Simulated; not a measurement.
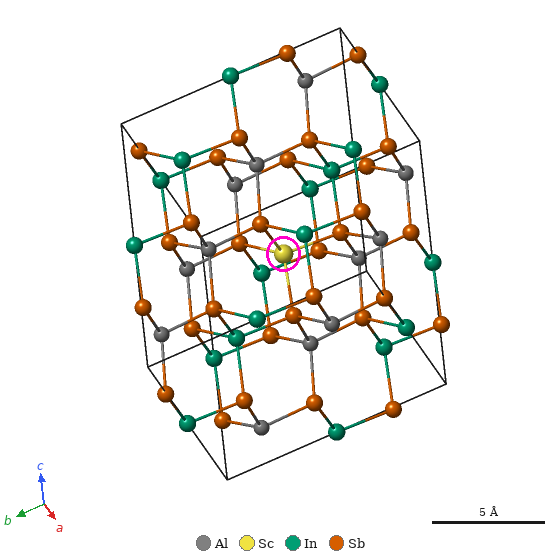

An orthographic ball-and-stick view of the structure, from a general direction. The lines enclose the supercell; boundary atoms appear with their images. The host is AlInSb2, in a cell of 32 sites, and the cell carries a charge of -1. A ring marks the defect's site.

> How does this supercell depart from the perfect host?

Scandium on an indium site (a substitutional impurity). It is bonded to four Sb in a distorted tetrahedral arrangement at about 2.8 Å.

All computed values are from DFT PBE, scalar-relativistic, plane waves, PAW. Settings: a kinetic-energy cutoff of 420 eV, k-grid 2×2×2, Gaussian smearing of 0.02 eV, collinear spins.

> Is there a net spin in the supercell?

Yes, 0.9 μB in the cell.

The atoms were relaxed in the host's cell with DFT PBE, scalar-relativistic, plane waves, PAW.

Cost: the PBE relaxation behind this (32 atoms in its input) needed 5.3 min (wall time) on 4 threads of Arm Neoverse V2, with a peak memory of 4.6 GiB. The machine was shared with other jobs. The program was a development build.
